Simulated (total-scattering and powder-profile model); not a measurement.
# When intensities mislead: texture in Na₂Cu₅Si₄O₁₄

Na₂Cu₅Si₄O₁₄ in the triclinic space group P1̄, a = 5.834 Å, b = 7.927 Å, c = 8.114 Å, α = 63.3°, β = 86.9° and γ = 68.9° (computed by DFT). The lines were simulated for X-rays of 0.4138 Å, once for crystallites that point in all directions alike and once for a sample with a preferred orientation. Lines that stand closer than their width are drawn as one, and each pattern is scaled to its own strongest.

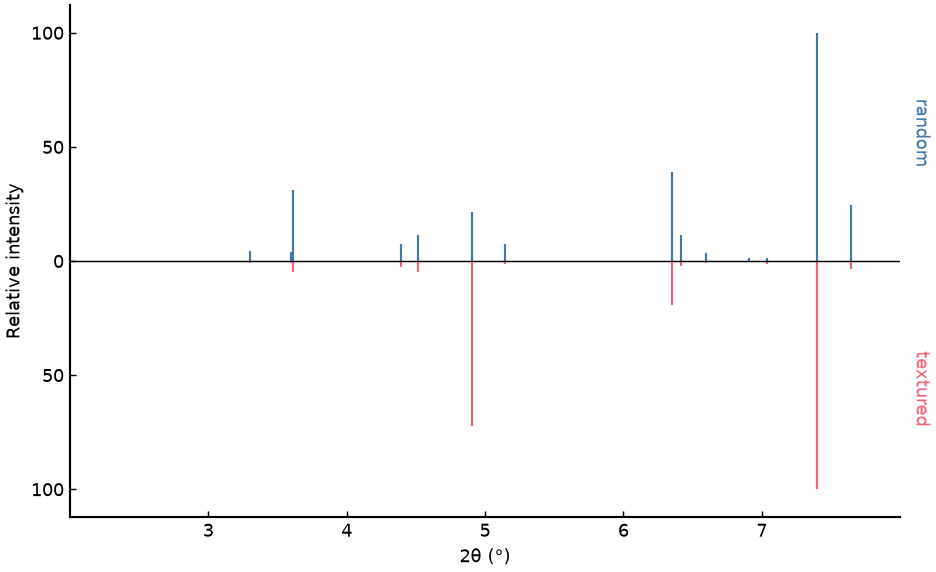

The clearest sign is the peak at 4.9°, (111): 22 % of the strongest in the random powder, 72 % in the textured one. The texture follows the March–Dollase function with parameter 0.5, under 1: crystallites lie mostly with (111) planes parallel to the sample's surface, as plates do, and reflections of planes near to them gain. Whether Na₂Cu₅Si₄O₁₄ takes this structure at room conditions isn't tested here.
